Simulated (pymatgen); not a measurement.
# X-ray and neutron powder patterns of RbScS₂O₈

RbScS₂O₈ (space group P321, No. 150), a = 5.060 Å and c = 8.769 Å (computed by DFT). The two patterns below are simulations from the same structure, for Cu Kα radiation (1.5418 Å) and neutrons of 1.594 Å (without magnetic scattering). The axis Q = 4π sin θ/λ doesn’t depend on the wavelength, so lines of the same planes stand at the same place.

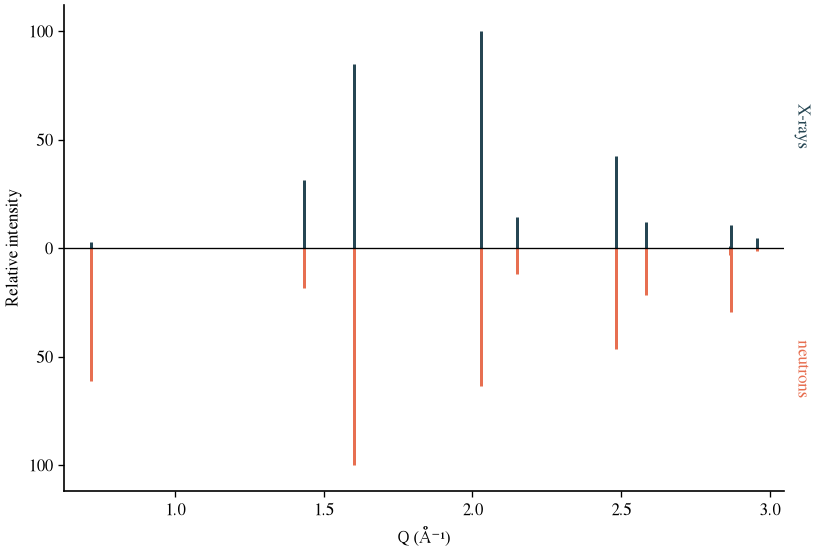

In the range that both cover, (012) (d = 3.099 Å) is the strongest line with X-rays and (101) (d = 3.920 Å) with neutrons. (001) goes from 3 % with X-rays to 61 % with neutrons. (012) goes from 100 % with X-rays to 64 % with neutrons. X-rays scatter from electrons, so Rb with 37 of them outweighs O with 8, and the atoms' scattering falls off towards high Q. Neutrons scatter from nuclei, without such a fall-off, and with scattering lengths that have nothing to do with the number of electrons: 7.1 fm for Rb, 12.3 fm for Sc, 2.8 fm for S and 5.8 fm for O. The X-ray pattern was computed with B factors of 0.9 to 1.4 Å², the neutron pattern with the atoms at rest. Both patterns are scaled to their strongest line in the range shown; lines under about 1 % are missing. Whether RbScS₂O₈ takes this structure at room conditions isn't tested here.

Run times and hardware (pymatgen, RbScS2O8), all on 1 thread of Arm Neoverse N1, shared host:

| run | wall time |
| --- | --- |
| X-ray powder pattern | 2.4 s |
| neutron powder pattern | 2.7 s |
